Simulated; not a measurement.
# Phonon dispersion of TiPt

TiPt in the cubic space group Pm3̄m; a = 3.140 Å. The plot shows phonons computed with PBEsol by density-functional perturbation theory on 4 × 4 × 4 wavevectors (a plane-wave cutoff of 420 eV and 16 × 16 × 16 k-points), at the computed lattice constants.

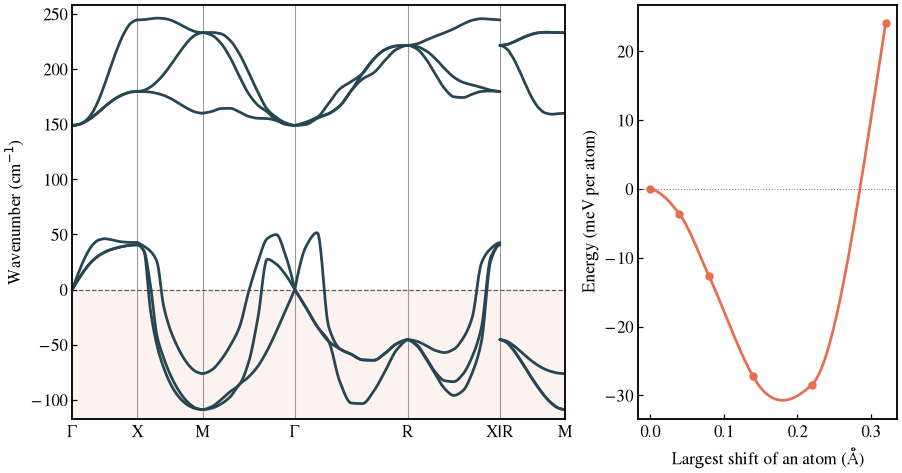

Imaginary frequencies are drawn below zero, as usual. Three branches dip below zero; the softest mode has 109i cm⁻¹, at M. A static lattice of this kind isn't a minimum of the energy with PBEsol: displacing the atoms along the softest mode lowers it. In it Pt has 86 % of the kinetic energy. The right-hand panel shows the energy as the atoms are moved along this pattern in the fixed cell: it falls to −28.5 meV per atom at a shift of about 0.22 Å and then rises again, one side of a double well. Interpolated over the whole Brillouin zone, roughly 43 % of the modes are imaginary. Whether the structure survives at higher temperature isn't settled by this: that takes anharmonic calculations.

Measured cost: 9 min on 4 threads of Arm Neoverse V2, shared host (DFPT phonons, PBEsol, TiPt, 2 atoms, k-mesh 16×16×16, cutoff 420 eV, q-mesh 4×4×4).
